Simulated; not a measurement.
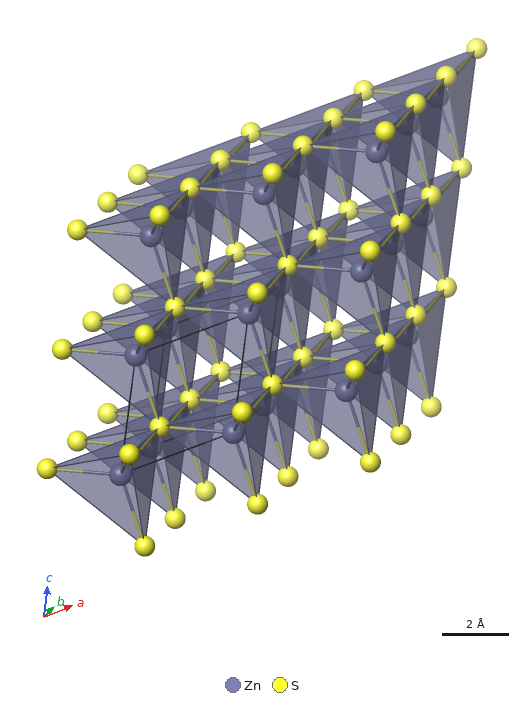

Fig. 1: The structure (polyhedral view of the reduced cell, repeated 2 × 2 × 2, seen slightly off an axis; polyhedra are completed across the faces of the cell).

Run report: ZnS, single-point calculation

- system: ZnS (R3m, 2 atoms in the cell)
- method: DFT PBEsol, scalar-relativistic, plane waves, PAW, no spin polarisation

The structure derives from an entry of the Crystallography Open Database. It belongs to a series of runs on one base structure; here: band edges of the strained film's bulk.

Input file
```yaml
crystal:
  lattice:
    - [3.741233053, 0.0, -4.124e-07]
    - [-1.8706165265, 3.2400028654, 4.124e-07]
    - [1.8706161805, -1.0800007554, 3.1177049385]
  atoms:
    - { symbol: Zn, position: [-0.0012796582, 0.0012796582, 0.0038392512] }
    - { symbol: S, position: [0.7512796582, 0.2487203418, 0.7461607488] }
basis:
  ecutwfc: 420
kpoints:
  mp_grid: { grid: [9, 9, 11] }
  band_path: { path: [VBM, CBM], npoints: 2 }
hamiltonian:
  xc: pbesol
scf:
  occupations: { method: gaussian, width: 0.02 }
output:
  forces: true
  stress: true
  eigenvalues: true
```

Machine: 2 threads of an Arm (aarch64) CPU, shared host.

Launch command:
```bash
dft run input.yaml --threads 2 --pin off --max-ram 6144MiB --backend cpu --events-out ev --progress --plain --runs-dir out
```

What the program printed
```
Warning: the atoms were moved onto the symmetric positions of the space group found under crystal.symmetry.tolerance 1.0e-5 (fractional; no operation is sought that the atoms, as they stand in a round, miss by more than twice it, and no atom is moved by as much as it), and the run uses the moved positions. Before a round's move an operation carried an atom to 1.03e-6 Å from where it should land, the largest such distance. Atom 0 (counting from 0) moved farthest, by 5.97e-7 Å; the longest move in fractions of the cell, of whichever atom, is 0.01 of the tolerance, in 1 round. To run the atoms as typed, lower crystal.symmetry.tolerance until the operations that they miss are no longer found, or set crystal.symmetry.detect: false (a key that needs symmetry detection or time reversal refuses this as the deck is read). The positions used, in the order of the run's atom list: position: [-0.0012797504000000052, 0.0012797504000000256, 0.0038392512]; position: [0.7512797504, 0.24872024959999997, 0.7461607488]; The lattice was moved too: crystal.lattice misses the space group found at crystal.symmetry.tolerance 1.0e-5 in a digit that the deck types, which is why this is a warning: making the lattice exact moves one of its numbers by a whole unit of that number's last typed decimal, or more. The operation that it misses by the most changes a squared length by the fraction 4.42e-7. The run uses the lattice that is a stretch of the typed one, with no rotation, onto the one that keeps every operation to a double's rounding (on a very oblique basis the stretch itself rounds by more); the deck's lattice vector that moved farthest moved by 4.84e-7 Å. To run the lattice as typed, set crystal.symmetry.detect: false, as for the atoms. crystal.lattice made exact, in Å and degrees: [[3.741233053013864, -1.0268057305555117e-16, 1.3992674759500768e-9], [-1.870616526506932, 3.24000286538802, -1.3837518936887175e-9], [1.8706165253408717, -1.0800009544710447, 3.1177052143610324]]. Pasted over the deck's crystal.lattice, beside positions in fractional coordinates, it runs the same cell (given as lengths and angles, that cell in the form's own orientation, a rigid turn of the misfit's size from the one run here, for which a checkpoint.post_process_only pass over this run's state can be refused: where this run relaxes nothing, give such a pass this deck's own crystal.lattice, as typed; behind a relaxation, as crystal.lattice, the state's own cell, identity.cell in its checkpoint.json), and a matrix so pasted ends this notice, except on a very skew basis of the lattice, where the rounding of the pasted numbers themselves can read as a misfit: the cell is then moved again, and that move is told again. The lattice as run is in this notice's lattice.as_run_ang field (Run.prep()["deck_notices"] in Python, the deck_notice line of an events file, deck_notices of dft run --dry-run=json, or deck_notices in record.json in the deck's checkpoint.write directory).
Warning: crystal.symmetry: narrowed to the stabiliser of the k-point mesh — unitary ops 6 → 2; excluded 4 operations that carry a point of the 9×9×11 mesh (shift [0, 0, 0]) off the mesh (the run samples exactly the mesh kpoints.mp_grid names, as under crystal.symmetry.detect: false, and its converged state has the mesh's symmetry, not the crystal's; ε∞, the Born charges and the force constants of a linear response (`dielectric:` by the response, `phonons.method: dfpt`) are averaged over those of the crystal's operations that the state keeps within a tolerance, where `mesh_tensors`, `unaveraged_element` or `gamma_mean_max_change_ev_ang2` stands beside them; a row that `dielectric.field_direction` solves alone is averaged likewise, with nothing beside; a Γ-centred mesh of equal divisions is mapped onto itself by every operation and keeps the whole group, as does a half-shifted one under kpoints.further_shifts: images)
Engine: dft, aarch64-unknown-linux-gnu
Pseudopotentials: kind: paw
Pseudopotential: Zn, paw, valence charge 12, recommended cutoff 420 eV (normal), Zn.paw
Pseudopotential: S, paw, valence charge 6, recommended cutoff 420 eV (normal), S.paw
Functional definition: PBEsol
  exchange = pbesol_x
  correlation = pbesol_c
Crystal: 2 atoms, lattice volume = 37.792 Å³
Basis set: ecut = 420 eV, 737 PW (Γ), exchange–correlation on 54×54×54 points (8 copies of the dense FFT grid, shifted against one another)
Bands: 13, of which v1, the nominal top of the filled ones, is band 9 counted from 1 (8 counted from 0)
Symmetry: 2 space group operations
k-points: 250 of 891 (time reversal used)
Non-local potential: Zn, projectors of the file, l = 0: 2, l = 1: 2, l = 2: 3, l = 3: 1
Non-local potential: S, projectors of the file, l = 0: 2, l = 1: 2, l = 2: 2
PAW form: soft (Blöchl's): semilocal exchange-correlation on the pseudo side does not see the compensation charge
PAW frozen core: Zn, regenerated for the run's functional, and the local potential with it (the file was generated under x = pbe(κ = 0.804, μ = 0.2195149727645171), c = pbe(β = 0.06672455060314922))
PAW frozen core: S, regenerated for the run's functional, and the local potential with it (the file was generated under x = pbe(κ = 0.804, μ = 0.2195149727645171), c = pbe(β = 0.06672455060314922))
PAW one-centre angular grid: Zn, 590 points (default); XC on 64 Gauss nodes
PAW one-centre angular grid: S, 110 points (default); XC on 64 Gauss nodes
Initial density: superposition of atomic densities (neutral atoms: chi_scale 0, normalization atom), corrected by the library's trained network
Initial wavefunctions: pseudopotential atomic-orbital guess
Functional: x = pbesol(κ = 0.804, μ = 0.12345679012345678), c = pbesol(β = 0.046)
SCF iter   1: F=—  HF=-4167.438892 eV  |F-HF|=—  |Δ(HF+E_count)|=         —  Δρ=5.60e-3  dr2=1.35e-2  ethr=1.77e-3  ⟨swp⟩=6.1  Hψ=20300  notcnv=0
preconditioner: auto → none  [insulator: Δε(μ)=2.053 eV  Ē_g=12.304 eV  σ=0.020 eV  W_gap=1.00  n_scr=14 (ndim 8)  ℏωp=25.6 eV  f_vac=0.020  D(μ)=0.00/eV (n_scr^D=0)  ε∞_Penn≈5.3]
SCF iter   2: F=—  HF=-4167.434557 eV  |F-HF|=—  |Δ(HF+E_count)|=   4.34e-3  Δρ=9.01e-4  dr2=1.63e-4  ethr=7.48e-5  ⟨swp⟩=2.9  Hψ=8446  notcnv=0
SCF iter   3: F=—  HF=-4167.434593 eV  |F-HF|=—  |Δ(HF+E_count)|=   3.61e-5  Δρ=8.13e-4  dr2=1.34e-4  ethr=9.03e-7  ⟨swp⟩=2.0  Hψ=5504  notcnv=0
SCF iter   4: F=—  HF=-4167.434593 eV  |F-HF|=—  |Δ(HF+E_count)|=   3.88e-7  Δρ=2.36e-4  dr2=1.50e-5  ethr=7.46e-7  ⟨swp⟩=2.0  Hψ=5163  notcnv=0
SCF iter   5: F=—  HF=-4167.434598 eV  |F-HF|=—  |Δ(HF+E_count)|=   5.23e-6  Δρ=4.74e-5  dr2=5.31e-7  ethr=8.33e-8  ⟨swp⟩=2.0  Hψ=5022  notcnv=0
SCF iter   6: F=-4167.434599 eV  HF=-4167.434599 eV  |F-HF|=5.29e-9  |Δ(HF+E_count)|=   2.28e-7  Δρ=5.22e-6  dr2=5.99e-9  ethr=5.56e-10  ⟨swp⟩=5.9  Hψ=16428  notcnv=0
SCF 1 converged in 6 iterations: F = -4167.434599 eV  dr2 = 5.99e-9
  greatest PAW one-centre occupation: 0.983 electrons in one spin orbital (limit 2), on the Zn atom at site 0 (counted from 0), in its partial waves of l = 2
```

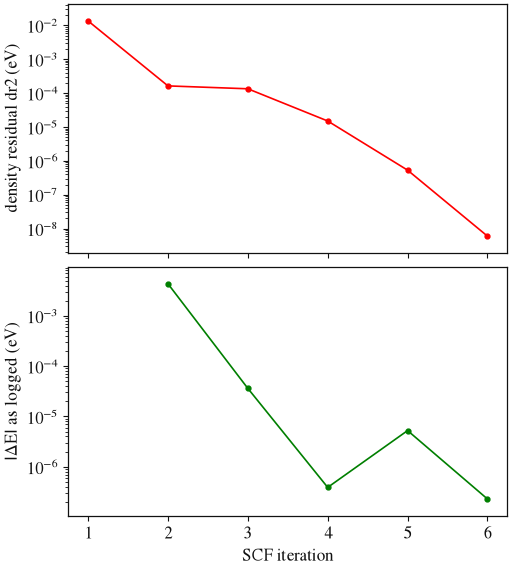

Fig. 2: Convergence of the self-consistent field: density residual dr2 and size of the energy change against the SCF iteration. The residual falls at every step.

```
NSCF: frozen V_eff on 68 k-points
NSCF: frozen V_eff on 68 k-points
NSCF: frozen V_eff on 68 k-points
NSCF: frozen V_eff on 68 k-points
NSCF: frozen V_eff on 30 k-points
NSCF: frozen V_eff on 5 k-points
NSCF: frozen V_eff on 5 k-points
NSCF: frozen V_eff on 5 k-points
NSCF: frozen V_eff on 5 k-points
NSCF: frozen V_eff on 5 k-points
NSCF: frozen V_eff on 3 k-points
SCF converged after 6 iterations
Free energy (F): -4167.434599 eV
Harris-Foulkes:  -4167.434599 eV  (|F-HF|=5.29e-9)
Internal energy: -4167.434599 eV  (E = F + TS)
E sigma→0 (E₀):  -4167.434599 eV
Fermi energy:    7.353887 eV
--- Per-component energies (eV) ---
  E_band       = 10.231884
  E_kinetic    = 239.099076
  E_local      = -2013.343752  (includes V_loc(G=0)·N_el)
  E_nonlocal   = 643.700587
  E_hartree    = 840.993345
  E_xc         = -232.401419
  E_vxc        = -140.689142  (∫ρ·V_xc dr)
  E_paw        = -2374.799530  (= ΣΔE_a)
  E_vpaw       = -400.520407  (= ΣTr[D̂ρ^β])
  E_aug_tail   = -0.000371  (compensation charges beyond the density's cutoff)
  E_ewald      = -1271.541839
  E_core_change = 0.859304  (= ΣΔE_core)
  E_smearing   = -0.000000  (= −TS)
  E_closure    = 0.000000  (closes the sum)
  Σ components = -4167.434599   (vs F -4167.434599, Δ=0.00e0)
--- Forces (eV/Å), atoms counted from 1 ---
  atom   1  Zn     0.00000760    -0.00000439     0.00155250
  atom   2  S     -0.00000758     0.00000438    -0.00154587
  max |Σ_I F_I| component: 6.63e-6 eV/Å
--- Stress (GPa, compression-positive) ---
        2.020894      -0.000023       0.000016
       -0.000023       2.020867      -0.000009
        0.000016      -0.000009      -0.011642
  P = ⅓ Tr σ = 1.3434 GPa (13.434 kbar)
--- Band table (eV; the first three rows and the last of 250) ---
  k-point 0: bands = ["-7.2052", "-0.3082", "-0.2900", "-0.2900", "0.2548", "0.2548", "6.1794", "6.3000", "6.3000", "8.4077", "12.3256", "12.5930", "12.5930"]
  k-point 1: bands = ["-7.1392", "-0.3108", "-0.2777", "-0.2777", "0.2537", "0.2537", "5.4578", "6.2149", "6.2149", "8.9784", "12.2817", "12.7388", "12.7388"]
  k-point 2: bands = ["-6.9536", "-0.3060", "-0.2463", "-0.2463", "0.2529", "0.2529", "4.1744", "6.0012", "6.0012", "9.6723", "12.4882", "13.0556", "13.0556"]
  k-point 249: bands = ["-5.8315", "-0.3494", "0.0692", "0.0836", "0.3326", "0.5150", "1.4801", "3.5482", "3.9928", "9.6430", "10.4427", "16.9065", "17.7378"]
```

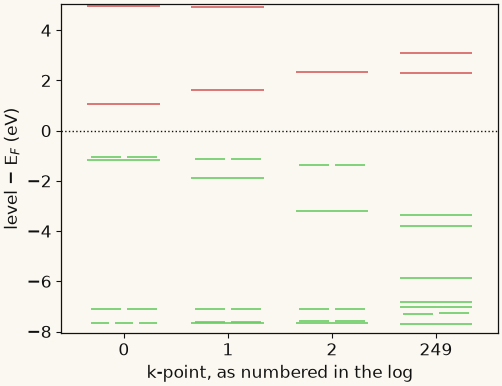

Fig. 3: Kohn–Sham levels near the Fermi level (dotted) at the few k-points that the log prints; levels within 0.02 eV of each other stand side by side. Among these points the highest filled and lowest empty levels are 2.11 eV apart, which is the gap on the mesh.

Key numbers

| quantity | value |
| --- | --- |
| outcome | converged |
| space group (tolerance 0.01 Å) | R3m (160) |
| electrons treated | 18 |
| free energy | −4167.4346 eV |
| Fermi energy | 7.354 eV |
| gap on the k-point mesh | 2.11 eV |
| gap on the band path | 2.11 eV |
| pressure | 1.34 GPa |
| largest force (length of the vector) | 0.002 eV/Å |
| wall time | 11 s (CPU time 22 s) |
| peak memory | 0.42 GiB |

Remarks

The program warns: the structure was made exactly symmetric; the k-point mesh lowers the symmetry that the run can use.
